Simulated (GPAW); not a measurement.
# Collinear magnetic orders of NiS with GPAW, part 2 of 3

A self-consistent run ends on one state, which hangs on the start. Several orders of NiS are started in GPAW and their energies compared.

GPAW 26.7.0; PBE with U = 6 eV on Ni d; plane waves with GPAW's PAW setups, scalar-relativistic.

So far, largest spin moment in the augmentation sphere (μB): step 2 (order 1, typed as ferro ++) 1.67.

## (3) Run 2 (antiferro q=(0,0,1/2) +-+-)

Another pattern of signs weighs the neighbour shells otherwise.

The cell is doubled to 8 atoms to hold this order. Its mesh is chosen so that both cells sample the same points.

File order2.py:

```python
import json
import numpy as np
from ase import Atoms
from ase.parallel import paropen, parprint
from gpaw import GPAW

atoms = Atoms(['Ni', 'Ni', 'Ni', 'Ni', 'S', 'S', 'S', 'S'],
    cell=[[3.43, 0.0, 0.0],
         [-1.715, 2.97046714, 0.0],
         [0.0, 0.0, 10.68]],
    scaled_positions=[[0.0, 0.0, 0.0],
         [0.0, 0.0, 0.5],
         [0.0, 0.0, 0.25],
         [0.0, 0.0, 0.75],
         [0.33333333, 0.66666667, 0.125],
         [0.33333333, 0.66666667, 0.625],
         [0.66666667, 0.33333333, 0.375],
         [0.66666667, 0.33333333, 0.875]],
    pbc=True,
    magmoms=[2.0, -2.0, 2.0, -2.0, 0.0, 0.0, 0.0, 0.0])
atoms.calc = GPAW(mode={'name': 'pw', 'ecut': 550},
    xc='PBE',
    kpts={'size': (8, 8, 2), 'gamma': True},
    occupations={'name': 'fermi-dirac', 'width': 0.05},
    convergence={'density': 1e-05, 'energy': 1e-05},
    maxiter=200,
    setups={'Ni': ':d,6.0'},
    symmetry={'tolerance': 1e-4},
    txt='order2.txt')
e = atoms.get_potential_energy(force_consistent=True)
res = {'free_energy': e, 'energy_sigma0': atoms.get_potential_energy(), 'fermi_energy': atoms.calc.get_fermi_level()}
res['moments'] = atoms.get_magnetic_moments().tolist()
res['total'] = atoms.get_magnetic_moment()
parprint('site moments (muB):', np.round(res['moments'], 3))
parprint(f"total moment: {res['total']:.3f} muB")
parprint(f'free energy: {e:.6f} eV')
atoms.calc.write('order2.gpw')
with paropen('results.json', 'w') as f:
    json.dump(res, f)
```

Started as:

```sh
$ OMP_NUM_THREADS=1 mpirun -n 4 gpaw python order2.py > order2.log
```

The program printed:

```text
site moments (muB): [ 1.568 -1.568  1.568 -1.568  0.164 -0.164 -0.     0.   ]
total moment: -0.000 muB
free energy: -39.006790 eV

--- order2.txt ---
Input parameters:
  mode=PW(ecut=550),
  convergence={'density': 1e-05, 'energy': 1e-05},
  kpts=MonkhorstPack(size=(8, 8, 2), gamma=True),
  maxiter=200,
  occupations=Occupations(name='fermi-dirac', width=0.05),
  setups={'Ni': ':d,6.0'},
  symmetry=Symmetry(tolerance=0.0001),
  xc=XC(name='PBE')

Diagonalizing LCAO Hamiltonian
Converting LCAO to pw mode

            S

       NiS

       Ni
            S

       NiS

       Ni

Atoms  # Å, Bohr magnetons
|   | symbol |         x |        y |        z |    initial magnetic moments |
|---|--------|-----------|----------|----------|-----------------------------|
| 0 |     Ni |  0.000000 | 0.000000 | 0.000000 | ( 0.0000,  0.0000,  2.0000) |
| 1 |     Ni |  0.000000 | 0.000000 | 5.340000 | ( 0.0000,  0.0000, -2.0000) |
| 2 |     Ni |  0.000000 | 0.000000 | 2.670000 | ( 0.0000,  0.0000,  2.0000) |
| 3 |     Ni |  0.000000 | 0.000000 | 8.010000 | ( 0.0000,  0.0000, -2.0000) |
| 4 |      S | -0.000000 | 1.980311 | 1.335000 | ( 0.0000,  0.0000,  0.0000) |
| 5 |      S | -0.000000 | 1.980311 | 6.675000 | ( 0.0000,  0.0000,  0.0000) |
| 6 |      S |  1.715000 | 0.990156 | 4.005000 | ( 0.0000,  0.0000,  0.0000) |
| 7 |      S |  1.715000 | 0.990156 | 9.345000 | ( 0.0000,  0.0000,  0.0000) |

Unit cell  # Å
| periodic |         x |        y |         z |   lengths |     angles |
|----------|-----------|----------|-----------|-----------|------------|
|      yes |  3.430000 | 0.000000 |  0.000000 |  3.430000 |  90.000000 |
|      yes | -1.715000 | 2.970467 |  0.000000 |  3.430000 |  90.000000 |
|      yes |  0.000000 | 0.000000 | 10.680000 | 10.680000 | 120.000000 |

Number of symmetries: 6

BZ-sampling:
  Number of BZ points: 128
  Number of IBZ points: 20

  Monkhorst-Pack size: [8, 8, 2]
  Monkhorst-Pack shift: [0.0625, 0.0625, 0.25]

Plane wave coefficients: 3281
Cutoff: 550.0 eV

Spin-components: 2 (collinear spins)
Bands:           57
Projectors:      44
Spin-degeneracy: 1
Datatype:        complex128

Parallelization:
  kpt:    4
  domain: 1
  band:   1

Density:
  Valence electrons: 88.0
  Components: 2
  Grid points: [20 20 60]
  Charge: 0.0  # |e|

Potential:
  Grid points: [20 20 60]

[... setups left out ...]
Reference energy: -208902.473379  # eV

eigensolver:
  PPCG
  Converge bands: occupied
  niter=2

density mixing:
  MSR1-Mixer
  Pratt-step length: 0.05
  Maximum mixing coefficient: 0.75
  Old densities: 10
  SVD Regularization: 0.005
  Good broyden scale: 1.0
  Trust region scale: 1.0
  Backstep threshold: 4.0
  History deletion threshold: 6.0
  Fourier metric: weight=20.0, sigma=0.015

occupation numbers:
  Fermi-Dirac:
    width: 0.0500  # eV

poisson solver:
  ecut: 4400.0  # eV

xc functional:
  name: PBE with 2 nearest neighbor stencil

convergence criteria:
- Maximum integral of absolute [dens]ity change: 1e-05 electrons / valence electron
- Maximum [total energy] change in last 3 cyles: 1e-05 eV / valence electron
- Maximum integral of absolute [eigenst]ate change: 4e-08 eV^2 / valence electron
maximum number of iterations: 200

SCF iterations
|iter     |      energy | eigst |  dens |  magmom |
|---------|-------------|-------|-------|---------|
|iter:   1|  -34.449294 | +0.65 |       |  +0.0000|
|iter:   2|  -32.961192 | -0.50 | -0.86 |  -0.0000|
|iter:   3|  -33.529037 | -0.94 | -0.98 |  +0.0000|
|iter:   4|  -35.372400 | -1.58 | -1.31 |  -0.0000|
|iter:   5|  -38.285338 | -0.95 | -1.47 |  +0.0000|
|iter:   6|  -38.780362 | -1.83 | -1.87 |  +0.0000|
|iter:   7|  -39.003862 | -1.86 | -1.86 |  -0.0000|
|iter:   8|  -39.008731 | -2.36 | -2.15 |  -0.0000|
|iter:   9|  -39.006712 | -3.23 | -2.49 |  -0.0000|
|iter:  10|  -39.006795 | -3.65 | -2.94 |  -0.0000|
|iter:  11|  -39.006770c| -4.73 | -3.19 |  +0.0000|
|iter:  12|  -39.006779c| -5.09 | -3.52 |  -0.0000|
|iter:  13|  -39.006786c| -6.12 | -4.10 |  +0.0000|
|iter:  14|  -39.006787c| -6.92 | -4.61 |  -0.0000|
|iter:  15|  -39.006788c| -7.32 | -4.71 |  +0.0000|
|iter:  16|  -39.006790c| -7.18 | -4.90 |  -0.0000|
|iter:  17|  -39.006790c| -7.51c| -4.82 |  +0.0000|
|iter:  18|  -39.006790c| -7.77c| -5.09c|  -0.0000|

Converged in 18 steps
Energy contributions relative to reference atoms: (reference = -208902.473379)

Energy contributions:
  Kinetic:         146.268662
  Coulomb:        -118.904653
  Zero:              0.259292
  External:          0.000000
  Xc:              -66.630091
  Entropy:          -0.000000
  Spinorbit:         0.000000
  ----------------------------
  Free energy:     -39.006790
  Extrapolated:    -39.006790

dipole moment: (-13.868023, -23.995486, -21.566081)  # |e|*Ang

Total magnetic moment: (0.000000, 0.000000, -0.000000)

Local magnetic moments
|        x |        y |         z |
|----------|----------|-----------|
| 0.000000 | 0.000000 |  1.567900 |  # Ni   0
| 0.000000 | 0.000000 | -1.567901 |  # Ni   1
| 0.000000 | 0.000000 |  1.567900 |  # Ni   2
| 0.000000 | 0.000000 | -1.567900 |  # Ni   3
| 0.000000 | 0.000000 |  0.164076 |  # S    4
| 0.000000 | 0.000000 | -0.164077 |  # S    5
| 0.000000 | 0.000000 | -0.000000 |  # S    6
| 0.000000 | 0.000000 |  0.000000 |  # S    7

Fermi level: 9.024
Eigenvalues  # (at kpt = [0.000, 0.000, 0.000])
| band index |      eig [eV] | occ [0-1] |      eig [eV] | occ [0-1] |
|------------|---------------|-----------|---------------|-----------|
|          0 |       -56.623 |     1.000 |       -56.623 |     1.000 |
|        ... |               |           |               |           |
|         36 |         5.844 |     1.000 |         5.844 |     1.000 |
|         37 |         6.866 |     1.000 |         6.866 |     1.000 |
|         38 |         6.869 |     1.000 |         6.869 |     1.000 |
|         39 |         7.456 |     1.000 |         7.456 |     1.000 |
|         40 |         7.456 |     1.000 |         7.456 |     1.000 |
|         41 |         8.146 |     1.000 |         8.146 |     1.000 |
|         42 |         8.314 |     1.000 |         8.314 |     1.000 |
|         43 |         8.314 |     1.000 |         8.314 |     1.000 |
|         44 |        10.335 |     0.000 |        10.335 |     0.000 |
|         45 |        10.339 |     0.000 |        10.339 |     0.000 |
|         46 |        11.461 |     0.000 |        11.460 |     0.000 |
|         47 |        11.462 |     0.000 |        11.462 |     0.000 |
|         48 |        12.369 |     0.000 |        12.369 |     0.000 |
|         49 |        12.971 |     0.000 |        12.971 |     0.000 |
|         50 |        13.719 |     0.000 |        13.719 |     0.000 |
|         51 |        13.803 |     0.000 |        13.803 |     0.000 |
|        ... |               |           |               |           |
|         56 |        17.851 |     0.000 |        15.882 |     0.000 |

Gap: 1.503 eV
Transition (v -> c):
  (s=1, k=0, n=43, [0.00, 0.00, 0.00]) -> (s=1, k=15, n=44, [0.50, 0.25, 0.50])
Direct/indirect transitions are different
Direct gap: 1.950 eV
Transition at: (s=1, k=5, n=43, [0.25, -0.12, 0.50])
```

Spin moment in the augmentation sphere by atom:

| atom | spin moment in the augmentation sphere (μB) |
| --- | --- |
| Ni1 | 1.57 |
| Ni2 | -1.57 |
| Ni3 | 1.57 |
| Ni4 | -1.57 |
| S5 | 0.16 |
| S6 | -0.16 |
| S7 | 0.00 |
| S8 | 0.00 |

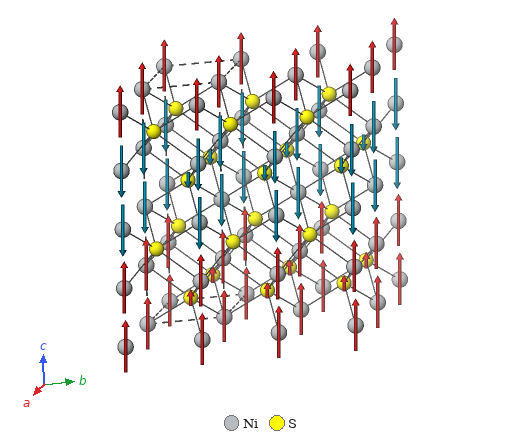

Spin moment in the augmentation sphere as arrows, the longest 1.57 μB. Up and down stand for the sign. Arrows give size and sign along the axis of quantisation, drawn up and down the page. Each arrow also spans its atom, so small moments look longer than they are. The two directions have two colours. Bonds to atoms that aren't drawn are left out. 2×3×1 cells are drawn. Some periodic images of atoms are drawn too.

This step gave:

* magnetization: 0 μB
* final state: antiferromagnetic

It lies 117 meV a seeded atom under the first start, and its largest moment is 1.57 μB against 1.67 μB.

## (4) Run 3 (antiferro +-)

Another pattern of signs weighs the neighbour shells otherwise.

File order3.py:

```python
import json
import numpy as np
from ase import Atoms
from ase.parallel import paropen, parprint
from gpaw import GPAW

atoms = Atoms(['Ni', 'Ni', 'S', 'S'],
    cell=[[3.43, 0.0, 0.0],
         [-1.715, 2.97046714, 0.0],
         [0.0, 0.0, 5.34]],
    scaled_positions=[[0.0, 0.0, 0.0],
         [0.0, 0.0, 0.5],
         [0.33333333, 0.66666667, 0.25],
         [0.66666667, 0.33333333, 0.75]],
    pbc=True,
    magmoms=[2.0, -2.0, 0.0, 0.0])
atoms.calc = GPAW(mode={'name': 'pw', 'ecut': 550},
    xc='PBE',
    kpts={'size': (8, 8, 4), 'gamma': True},
    occupations={'name': 'fermi-dirac', 'width': 0.05},
    convergence={'density': 1e-05, 'energy': 1e-05},
    maxiter=200,
    setups={'Ni': ':d,6.0'},
    symmetry={'tolerance': 1e-4},
    txt='order3.txt')
e = atoms.get_potential_energy(force_consistent=True)
res = {'free_energy': e, 'energy_sigma0': atoms.get_potential_energy(), 'fermi_energy': atoms.calc.get_fermi_level()}
res['moments'] = atoms.get_magnetic_moments().tolist()
res['total'] = atoms.get_magnetic_moment()
parprint('site moments (muB):', np.round(res['moments'], 3))
parprint(f"total moment: {res['total']:.3f} muB")
parprint(f'free energy: {e:.6f} eV')
atoms.calc.write('order3.gpw')
with paropen('results.json', 'w') as f:
    json.dump(res, f)
```

Started as:

```sh
$ OMP_NUM_THREADS=1 mpirun -n 4 gpaw python order3.py > order3.log
```

The program printed:

```text
site moments (muB): [ 1.51 -1.51  0.    0.  ]
total moment: -0.000 muB
free energy: -19.649147 eV

--- order3.txt ---
Input parameters:
  mode=PW(ecut=550),
  convergence={'density': 1e-05, 'energy': 1e-05},
  kpts=MonkhorstPack(size=(8, 8, 4), gamma=True),
  maxiter=200,
  occupations=Occupations(name='fermi-dirac', width=0.05),
  setups={'Ni': ':d,6.0'},
  symmetry=Symmetry(tolerance=0.0001),
  xc=XC(name='PBE')

[...]
|         28 |        18.275 |     0.000 |        18.275 |     0.000 |
|         29 |        19.225 |     0.000 |        19.225 |     0.000 |
|         30 |        19.226 |     0.000 |        19.226 |     0.000 |

Gap: 1.966 eV
Transition (v -> c):
  (s=1, k=4, n=21, [0.12, 0.00, 0.00]) -> (s=0, k=25, n=22, [0.50, 0.25, 0.00])
Direct/indirect transitions are different
Direct gap: 2.330 eV
Transition at: (s=1, k=10, n=21, [0.25, 0.00, -0.25])

[key lines of the parts left out:]
Free energy:     -19.649147
Converged in 16 steps
dipole moment: (-6.917468, -11.981407, -10.769463)  # |e|*Ang
Fermi level: 9.135
```

Spin moment in the augmentation sphere by atom:

| atom | spin moment in the augmentation sphere (μB) |
| --- | --- |
| Ni1 | 1.51 |
| Ni2 | -1.51 |
| S3 | 0.00 |
| S4 | 0.00 |

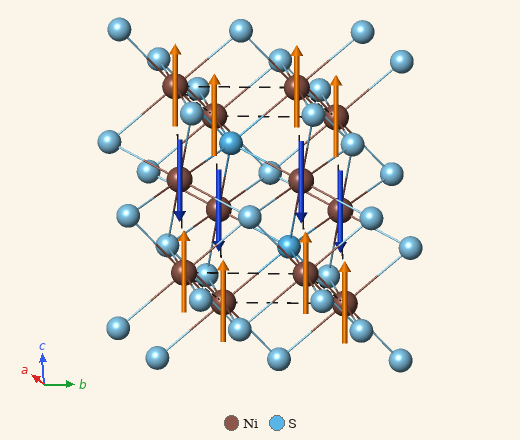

Spin moment in the augmentation sphere as arrows, the longest 1.51 μB. Up and down stand for the sign. Arrows give size and sign along the axis of quantisation, drawn up and down the page. The two directions have two colours. Some periodic images of atoms are drawn too.

Read from the output:

```
magnetization : 0 μB
final state   : antiferromagnetic
```

It lies 190 meV a seeded atom under the first start, and its largest moment is 1.51 μB against 1.67 μB.

## (5) Start 4: antiferro q=(0,1/2,0) +-+-

Another pattern of signs weighs the neighbour shells otherwise.

This order needs a doubled cell of 8 atoms. Its mesh is chosen so that both cells sample the same points.

File order4.py:

```python
import json
import numpy as np
from ase import Atoms
from ase.parallel import paropen, parprint
from gpaw import GPAW

atoms = Atoms(['Ni', 'Ni', 'Ni', 'Ni', 'S', 'S', 'S', 'S'],
    cell=[[3.43, 0.0, 0.0],
         [-3.43, 5.94093427, 0.0],
         [0.0, 0.0, 5.34]],
    scaled_positions=[[0.0, 0.0, 0.0],
         [0.0, 0.5, 0.0],
         [0.0, 0.0, 0.5],
         [0.0, 0.5, 0.5],
         [0.33333333, 0.33333333, 0.25],
         [0.33333333, 0.83333333, 0.25],
         [0.66666667, 0.16666667, 0.75],
         [0.66666667, 0.66666667, 0.75]],
    pbc=True,
    magmoms=[2.0, -2.0, 2.0, -2.0, 0.0, 0.0, 0.0, 0.0])
atoms.calc = GPAW(mode={'name': 'pw', 'ecut': 550},
    xc='PBE',
    kpts={'size': (8, 4, 4), 'gamma': True},
    occupations={'name': 'fermi-dirac', 'width': 0.05},
    convergence={'density': 1e-05, 'energy': 1e-05},
    maxiter=200,
    setups={'Ni': ':d,6.0'},
    symmetry={'tolerance': 1e-4},
    txt='order4.txt')
e = atoms.get_potential_energy(force_consistent=True)
res = {'free_energy': e, 'energy_sigma0': atoms.get_potential_energy(), 'fermi_energy': atoms.calc.get_fermi_level()}
res['moments'] = atoms.get_magnetic_moments().tolist()
res['total'] = atoms.get_magnetic_moment()
parprint('site moments (muB):', np.round(res['moments'], 3))
parprint(f"total moment: {res['total']:.3f} muB")
parprint(f'free energy: {e:.6f} eV')
atoms.calc.write('order4.gpw')
with paropen('results.json', 'w') as f:
    json.dump(res, f)
```

Started as:

```sh
$ OMP_NUM_THREADS=1 mpirun -n 4 gpaw python order4.py > order4.log
```

The program printed:

```text
site moments (muB): [ 1.57  -1.57   1.57  -1.57  -0.051  0.051  0.051 -0.051]
total moment: 0.000 muB
free energy: -38.907508 eV

--- order4.txt ---
Input parameters:
  mode=PW(ecut=550),
  convergence={'density': 1e-05, 'energy': 1e-05},
  kpts=MonkhorstPack(size=(8, 4, 4), gamma=True),
  maxiter=200,
  occupations=Occupations(name='fermi-dirac', width=0.05),
  setups={'Ni': ':d,6.0'},
[...]
|         50 |        13.034 |     0.000 |        13.034 |     0.000 |
|         51 |        13.223 |     0.000 |        13.223 |     0.000 |
|        ... |               |           |               |           |
|         56 |        17.986 |     0.000 |        17.986 |     0.000 |

Gap: 0.652 eV
Transition (v -> c):
  (s=1, k=0, n=43, [0.00, 0.00, 0.00]) -> (s=1, k=7, n=44, [0.00, 0.50, 0.00])
Direct/indirect transitions are different
Direct gap: 0.659 eV
Transition at: (s=1, k=7, n=43, [0.00, 0.50, 0.00])

[key lines of the parts left out:]
Free energy:     -38.907508
Converged in 23 steps
dipole moment: (-13.858220, -24.003143, -21.575188)  # |e|*Ang
Fermi level: 9.067
```

Read from the output:

| Item | Value |
| --- | --- |
| magnetization | 0 μB |
| final state | antiferromagnetic |
| largest moment | 1.570 μB |

It lies 91.9 meV a seeded atom under the first start, and its largest moment is 1.57 μB against 1.67 μB.

[end of part 2 of 3]

[Logs and program files are shortened in this print: banners, set-up blocks, solver, clock and traceback lines can be left out without a mark of their own.]

[Logs are printed without paths, hosts, clocks, repeated set-up lines and the standing remarks that a program may print on its own settings, such as how far it seeks lower states.]

[Hosts, paths, dates, database ids (printed as entryN), source tags and the programs' standing remarks are cut or masked in the printed files.]

[Where a cell is said to come from a database of computed structures, the database is the Materials Project.]
